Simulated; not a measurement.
# SiF₄, GeF₄ and PbF₄: how the bands change down the column

SiF₄, GeF₄ and PbF₄ in single layers of one structure, each from a PBE calculation by the program. They differ in one element alone, Si, Ge and Pb, which stand in one column of the periodic table. Each panel has its zero at its own valence-band top.

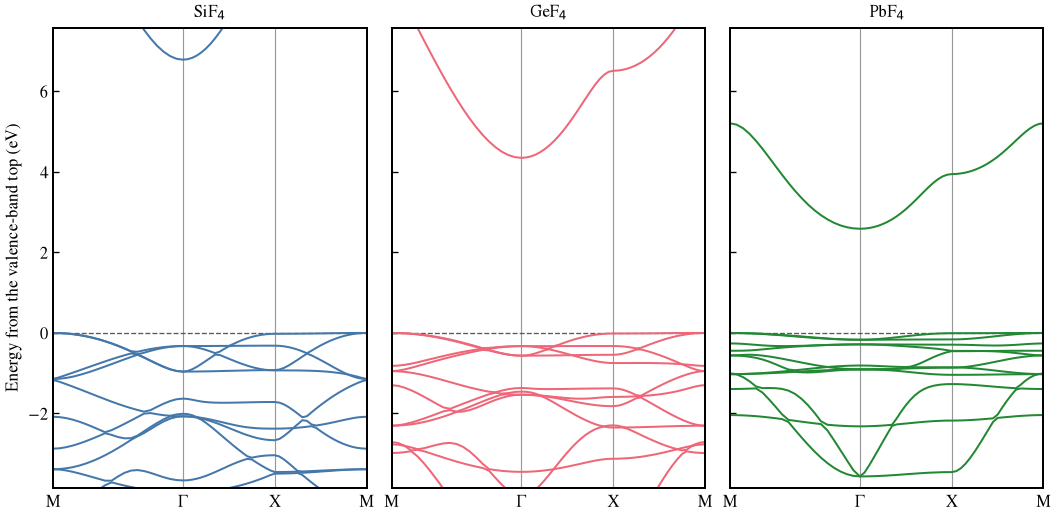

| compound | a (Å) | gap on the path (eV) | kind | valence top | conduction bottom |
| --- | --- | --- | --- | --- | --- |
| SiF₄ | 3.61 | 6.79 | indirect | M | Γ |
| GeF₄ | 3.84 | 4.35 | indirect | M | Γ |
| PbF₄ | 4.39 | 2.59 | indirect | M | Γ |

From SiF₄ to PbF₄ the gap falls at each step, from 6.79 to 2.59 eV. All three gaps are indirect on this path. Spin–orbit coupling is left out, which matters most for the heaviest of them.

Measured cost of the runs behind these results (SCF and bands, PBE, 5 atoms, cutoff 420 eV), on shared hosts:

| formula | k-mesh | hardware | wall time |
| --- | --- | --- | --- |
| SiF4 | 10×10×1 | 4 threads of Intel Xeon 6975P-C (Granite Rapids) | 2 s |
| GeF4 | 10×10×1 | 4 threads of Intel Xeon Platinum 8375C at 2.90GHz (Ice Lake) | 4.6 s |
| PbF4 | 9×9×1 | 4 threads of Intel Xeon Platinum 8488C (Sapphire Rapids) | 3.9 s |
